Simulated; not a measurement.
**SiN4H8: single points with varied inputs**

How do the results and run time of SiN4H8 respond when the settings are drawn wide?

The runs use an electronic-structure code, Gaussian basis; the settings change from run to run.

## Step 1: The relaxed structure

The geometry comes from an earlier relaxation with PBE0-D4 in a triple-zeta def2 set; it is a stationary point, not always the lowest conformer.

SMILES `N[Si](N)(N)N`, 13 atoms, charge 0, spin multiplicity 1.

Atoms are counted from 1 here; the program's logs count them from 0.

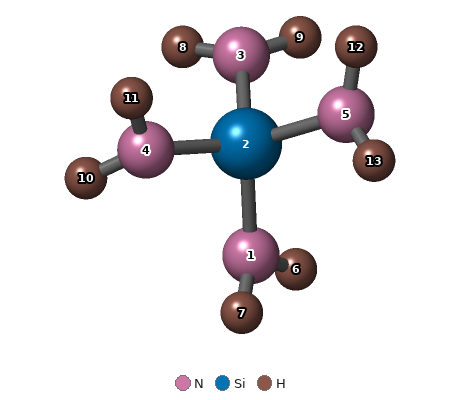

The geometry (nitrogen pink, silicon blue, hydrogen brown); atoms are numbered from 1 in the order of the file.

## Step 2: PBE0/x2c-TZVPPall

Set apart from the defaults: atoms shaken by 0.08 Å, a point charge of 0.50 e beside it, D4 dispersion, high accuracy.

Input file in.yaml:

```yaml
crystal:
  periodic: [false, false, false]
  atoms:
    - {symbol: N, position_ang: [-0.891377, 1.564807, -0.409225]}
    - {symbol: Si, position_ang: [-0.015431, -0.036587, 0.006040]}
    - {symbol: N, position_ang: [-0.972507, -1.014519, 0.954269]}
    - {symbol: N, position_ang: [0.375370, -0.591666, -1.610991]}
    - {symbol: N, position_ang: [1.576718, 0.226660, 1.036910]}
    - {symbol: H, position_ang: [-1.344489, 1.828484, 0.325581]}
    - {symbol: H, position_ang: [-0.406595, 2.111265, -1.059938]}
    - {symbol: H, position_ang: [-1.729192, -1.528576, 0.385877]}
    - {symbol: H, position_ang: [-1.010108, -0.868689, 1.815706]}
    - {symbol: H, position_ang: [-0.278103, -0.716996, -2.298532]}
    - {symbol: H, position_ang: [1.005151, -1.218090, -1.562835]}
    - {symbol: H, position_ang: [1.798234, -0.504969, 1.238369]}
    - {symbol: H, position_ang: [2.002829, 1.099096, 0.905920]}
basis:
  gaussian: {orbitals: x2c-TZVPPall, point_charges: [{charge: 0.50, position_ang: [5.795, -0.972, 0.859]}]}
hamiltonian: {xc: {name: PBE0}, dispersion: d4}
accuracy: high
output: {forces: true}
```

Command:

```sh
dft run in.yaml --threads 4 --pin off --events-out ev --progress --plain --max-ram 10444MiB
```

What it wrote, cut to the lines that bear on the results:

```text
Functional definition: PBE0
  name "PBE0"
  cite "Adamo & Barone, J. Chem. Phys. 110, 6158 (1999) doi:10.1063/1.478522"
  cite "Perdew, Burke & Ernzerhof, Phys. Rev. Lett. 77, 3865 (1996) doi:10.1103/PhysRevLett.77.3865"
  parent pbe
[...]
4864 factors; integrals over basis functions are off by at most 4.9e-8 eV
[...]
mean field -13979.88397840 eV, -513.7512603006 hartree, gradient 9.5e-8 eV, S^2 0.000000; 0 other end points of the search recorded, 0 dependent functions left out
[...]
reference -13979.88398158 eV, -513.7512604173 hartree; 25, 25 occupied and 253, 253 virtual orbitals, 4864 factors
Total energy: -13980.12469481 eV, -513.7601064653 hartree
Relativity: scalar
Atom 0 at    -0.891377     1.564807    -0.409225 Å, force     4.302791    -6.803572    -3.564030 eV/Å
Atom 1 at    -0.015431    -0.036587     0.006040 Å, force     1.430038     4.181019    -1.296861 eV/Å
Atom 2 at    -0.972507    -1.014519     0.954269 Å, force    -0.953746    -3.010172   -10.757013 eV/Å
Atom 3 at     0.375370    -0.591666    -1.610991 Å, force    -3.533037     5.785804     3.220000 eV/Å
Atom 4 at     1.576718     0.226660     1.036910 Å, force   -10.981254    17.362707    -7.604383 eV/Å
Atom 5 at    -1.344489     1.828484     0.325581 Å, force    -3.293944     3.206581     4.922299 eV/Å
Atom 6 at    -0.406595     2.111265    -1.059938 Å, force     0.232220     1.389136    -0.347997 eV/Å
Atom 7 at    -1.729192    -1.528576     0.385877 Å, force     1.564342     1.152782     2.187115 eV/Å
Atom 8 at    -1.010108    -0.868689     1.815706 Å, force    -1.148908     0.987189     9.251991 eV/Å
Atom 9 at    -0.278103    -0.716996    -2.298532 Å, force    -1.813899    -0.295001    -1.783671 eV/Å
Atom 10 at     1.005151    -1.218090    -1.562835 Å, force     5.645732    -5.760635    -0.290025 eV/Å
Atom 11 at     1.798234    -0.504969     1.238369 Å, force     7.418899   -18.459622     5.894429 eV/Å
Atom 12 at     2.002829     1.099096     0.905920 Å, force     1.151582     0.249829     0.171675 eV/Å
Dipole moment:    -0.226654    -0.204693    -0.011031 e Å
```

Run time: 27 s. Hardware: 4 threads of Arm Neoverse V1, shared host; peak memory 2.4 GiB.

Largest force 21.906 eV/Å, dipole 1.47 D.

## Step 3: CAM-B3LYP/cc-pVTZ

Options: a point charge of 0.50 e beside it.

Input file in.yaml:

```yaml
crystal:
  periodic: [false, false, false]
  atoms:
    - {symbol: N, position_ang: [-0.860161, 1.428187, -0.394580]}
    - {symbol: Si, position_ang: [0.001582, -0.002670, 0.001135]}
    - {symbol: N, position_ang: [-0.910590, -1.098384, 0.957112]}
    - {symbol: N, position_ang: [0.401742, -0.627567, -1.546745]}
    - {symbol: N, position_ang: [1.375346, 0.287074, 0.988743]}
    - {symbol: H, position_ang: [-1.375272, 1.921570, 0.315583]}
    - {symbol: H, position_ang: [-0.492946, 2.060201, -1.087229]}
    - {symbol: H, position_ang: [-1.695562, -1.585945, 0.558115]}
    - {symbol: H, position_ang: [-1.053954, -0.911518, 1.936181]}
    - {symbol: H, position_ang: [-0.300934, -0.673883, -2.266572]}
    - {symbol: H, position_ang: [1.065040, -1.379703, -1.632909]}
    - {symbol: H, position_ang: [1.854180, -0.485544, 1.422137]}
    - {symbol: H, position_ang: [2.012129, 1.033381, 0.763730]}
basis:
  gaussian: {orbitals: cc-pVTZ, point_charges: [{charge: 0.50, position_ang: [4.869, -0.168, 0.452]}]}
hamiltonian: {xc: {name: CAM-B3LYP}}
```

Launched as before.

What it wrote, cut to the lines that bear on the results:

```text
Functional definition: CAM-B3LYP
  name "CAM-B3LYP"
  cite "Yanai, Tew & Handy, Chem. Phys. Lett. 393, 51 (2004) doi:10.1016/j.cplett.2004.06.011"
  cite "Iikura, Tsuneda, Yanai & Hirao, J. Chem. Phys. 115, 3540 (2001) doi:10.1063/1.1383587"
  cite "Becke, Phys. Rev. A 38, 3098 (1988) doi:10.1103/PhysRevA.38.3098"
  cite "Lee, Yang & Parr, Phys. Rev. B 37, 785 (1988) doi:10.1103/PhysRevB.37.785"
  cite "Vosko, Wilk & Nusair, Can. J. Phys. 58, 1200 (1980) doi:10.1139/p80-159"
[...]
  # Exact exchange under (alpha + beta erf(omega r))/r, Becke's under what is left of 1/r.
[...]
1464 factors; their error is unknown
375 factors; integrals over basis functions are off by at most 9.0e-6 eV
[...]
mean field -13972.25543900 eV, -513.4709166482 hartree, gradient 4.1e-5 eV, S^2 0.000000; 0 other end points of the search recorded, 0 dependent functions left out
reference -13972.25556582 eV, -513.4709213091 hartree; 25, 25 occupied and 241, 241 virtual orbitals, 1464 factors
Total energy: -13972.25556582 eV, -513.4709213091 hartree
```

Run time: 3.4 s. Hardware: 4 threads of Arm Neoverse V1, shared host; peak memory 0.64 GiB.

## Step 4: LC-wPBE/aug-pcseg-2

This run has charge +1, multiplicity 2.

in.yaml: that of step 3 with these lines changed.

```diff
@@ -17,3 +17,5 @@
 basis:
-  gaussian: {orbitals: cc-pVTZ, point_charges: [{charge: 0.50, position_ang: [4.869, -0.168, 0.452]}]}
-hamiltonian: {xc: {name: CAM-B3LYP}}
+  gaussian: {orbitals: aug-pcseg-2}
+total_charge: 1
+magnetization: {spin_polarized: true, initial_magnetization: 1}
+hamiltonian: {xc: {name: LC-wPBE}}
```

Launched as before.

What it wrote, cut to the lines that bear on the results:

```text
Functional definition: LC-wPBE
  name "LC-wPBE"
  cite "Vydrov & Scuseria, J. Chem. Phys. 125, 234109 (2006) doi:10.1063/1.2409292"
  cite "Heyd & Scuseria, J. Chem. Phys. 120, 7274 (2004) doi:10.1063/1.1668634"
  cite "Ernzerhof & Perdew, J. Chem. Phys. 109, 3313 (1998) doi:10.1063/1.476928"
  cite "Perdew, Burke & Ernzerhof, Phys. Rev. Lett. 77, 3865 (1996) doi:10.1103/PhysRevLett.77.3865"
  parent pbe
[...]
1562 factors; their error is unknown
942 factors; integrals over basis functions are off by at most 2.0e-5 eV
[...]
mean field -13959.95224374 eV, -513.0187825619 hartree, gradient 1.7e-5 eV, S^2 0.765195; 6 other end points of the search recorded, 0 dependent functions left out
reference -13959.95224375 eV, -513.0187825623 hartree; 25, 24 occupied and 393, 394 virtual orbitals, 1562 factors
Total energy: -13959.95224375 eV, -513.0187825623 hartree
```

Run time: 50 s. Hardware: 4 threads of Arm Neoverse V1, shared host; peak memory 3 GiB.

⟨S²⟩ 0.765.

## Step 5: PBE0/def2-TZVP

Set apart from the defaults: finite nuclei.

in.yaml: that of step 4 with these lines changed.

```diff
@@ -17,5 +17,4 @@
 basis:
-  gaussian: {orbitals: aug-pcseg-2}
-total_charge: 1
-magnetization: {spin_polarized: true, initial_magnetization: 1}
-hamiltonian: {xc: {name: LC-wPBE}}
+  gaussian: {orbitals: def2-TZVP, nuclear_model: gaussian}
+hamiltonian: {xc: {name: PBE0}}
+output: {forces: true}
```

Launched as before.

What it wrote, cut to the lines that bear on the results:

```text
Functional definition: PBE0
  name "PBE0"
  cite "Adamo & Barone, J. Chem. Phys. 110, 6158 (1999) doi:10.1063/1.478522"
  cite "Perdew, Burke & Ernzerhof, Phys. Rev. Lett. 77, 3865 (1996) doi:10.1103/PhysRevLett.77.3865"
  parent pbe
[...]
1240 factors; their error is unknown
[...]
mean field -13964.50744480 eV, -513.1861831131 hartree, gradient 2.9e-5 eV, S^2 0.000000; 0 other end points of the search recorded, 0 dependent functions left out
[...]
reference -13964.50747657 eV, -513.1861842810 hartree; 25, 25 occupied and 184, 184 virtual orbitals, 1240 factors
Total energy: -13964.50747657 eV, -513.1861842810 hartree
Atom 0 at    -0.860161     1.428187    -0.394580 Å, force    -0.008941     0.008791    -0.004102 eV/Å
Atom 1 at     0.001582    -0.002670     0.001135 Å, force     0.000028    -0.000039    -0.000060 eV/Å
[...]
Atom 3 at     0.401742    -0.627567    -1.546745 Å, force     0.005130    -0.002064    -0.011863 eV/Å
Atom 4 at     1.375346     0.287074     0.988743 Å, force     0.008303     0.003895     0.009480 eV/Å
Atom 5 at    -1.375272     1.921570     0.315583 Å, force    -0.004014     0.005176     0.003083 eV/Å
Atom 6 at    -0.492946     2.060201    -1.087229 Å, force     0.001252     0.006722    -0.005062 eV/Å
Atom 7 at    -1.695562    -1.585945     0.558115 Å, force    -0.005856    -0.004323    -0.000417 eV/Å
Atom 8 at    -1.053954    -0.911518     1.936181 Å, force    -0.002687    -0.000289     0.008115 eV/Å
Atom 9 at    -0.300934    -0.673883    -2.266572 Å, force    -0.004196    -0.001629    -0.007274 eV/Å
Atom 10 at     1.065040    -1.379703    -1.632909 Å, force     0.004021    -0.005192    -0.003145 eV/Å
Atom 11 at     1.854180    -0.485544     1.422137 Å, force     0.005618    -0.004794     0.004251 eV/Å
Atom 12 at     2.012129     1.033381     0.763730 Å, force     0.005846     0.004311     0.000421 eV/Å
Dipole moment:    -0.000005    -0.000012    -0.000001 e Å
```

It took 3.4 s on 4 threads of Arm Neoverse V1, shared host; peak memory 0.52 GiB.

Largest force 0.013 eV/Å, dipole 0.00 D.

## Step 6: B2GP-PLYP/def2-TZVPP

Set apart from the defaults: multiplicity 3, a grid of angular degree 11.

in.yaml: that of step 5 with these lines changed.

```diff
@@ -17,4 +17,4 @@
 basis:
-  gaussian: {orbitals: def2-TZVP, nuclear_model: gaussian}
-hamiltonian: {xc: {name: PBE0}}
-output: {forces: true}
+  gaussian: {orbitals: def2-TZVPP, final_grid: {core_spheres: 5, valence_spheres: 4, degree: 11}}
+magnetization: {spin_polarized: true, initial_magnetization: 2}
+hamiltonian: {xc: {name: B2GP-PLYP}}
```

Launched as before.

What it wrote, cut to the lines that bear on the results:

```text
Functional definition: B2GP-PLYP
  name "B2GP-PLYP"
  cite "Karton, Tarnopolsky, Lamère, Schatz & Martin, J. Phys. Chem. A 112, 12868 (2008) doi:10.1021/jp801805p"
  cite "Becke, Phys. Rev. A 38, 3098 (1988) doi:10.1103/PhysRevA.38.3098"
  cite "Lee, Yang & Parr, Phys. Rev. B 37, 785 (1988) doi:10.1103/PhysRevB.37.785"
[...]
1617 factors; integrals over basis functions are off by at most 1.2e-3 eV
[...]
a density is far from that of the atoms, so the factors are made again for it
1629 factors; integrals over basis functions are off by at most 1.2e-3 eV
[...]
mean field -13947.73528474 eV, -512.5698175998 hartree, gradient 9.5e-6 eV, S^2 2.005594; 1 other end points of the search recorded, 0 dependent functions left out
9 core orbitals not correlated: weight in the atoms' cores, before any rotation towards them, 1.000 or more for the frozen orbitals, at most 0.000 for the correlated occupied ones
reference -13947.73538760 eV, -512.5698213795 hartree; 17, 15 occupied and 252, 254 virtual orbitals, 1629 factors
second order -29.52349809 eV of doubles, -0.00000000 eV of singles
Total energy: -13958.36384691 eV, -512.9604100550 hartree
```

Run time: 21 s. Hardware: 4 threads of Arm Neoverse V1, shared host; peak memory 0.89 GiB.

⟨S²⟩ 2.006.

## Step 7: RPA/x2c-TZVPPall

Set apart from the defaults: charge -1, multiplicity 2, restricted open-shell orbitals.

in.yaml: that of step 6 with these lines changed.

```diff
@@ -17,4 +17,6 @@
 basis:
-  gaussian: {orbitals: def2-TZVPP, final_grid: {core_spheres: 5, valence_spheres: 4, degree: 11}}
-magnetization: {spin_polarized: true, initial_magnetization: 2}
-hamiltonian: {xc: {name: B2GP-PLYP}}
+  gaussian: {orbitals: x2c-TZVPPall}
+total_charge: -1
+magnetization: {spin_polarized: false, initial_magnetization: 1}
+hamiltonian: {xc: {name: HF}}
+correlation: {method: rpa}
```

Launched as before.

What it wrote, cut to the lines that bear on the results:

```text
Functional definition: HF
  name "HF"
  cite "Fock, Z. Phys. 61, 126 (1930) doi:10.1007/BF01340294"
  parent pbe
[...]
1616 factors; integrals over basis functions are off by at most 1.1e-3 eV
[...]
a density is far from that of the atoms, so the factors are made again for it
1663 factors; integrals over basis functions are off by at most 1.1e-3 eV
[...]
mean field -13938.93812178 eV, -512.2465278238 hartree, gradient 7.5e-6 eV, S^2 0.750000; 5 other end points of the search recorded, 0 dependent functions left out
[...]
9 core orbitals not correlated: weight in the atoms' cores, before any rotation towards them, 1.000 or more for the frozen orbitals, at most 0.000 for the correlated occupied ones
reference -13938.93812178 eV, -512.2465278238 hartree; 17, 16 occupied and 252, 253 virtual orbitals, 1663 factors
Total energy: -13971.38201017 eV, -513.4388187310 hartree
Relativity: scalar
```

Wall time 31 s (4 threads of Arm Neoverse V1, shared host); peak memory 0.82 GiB.

(Continued in part 2 of 2.)
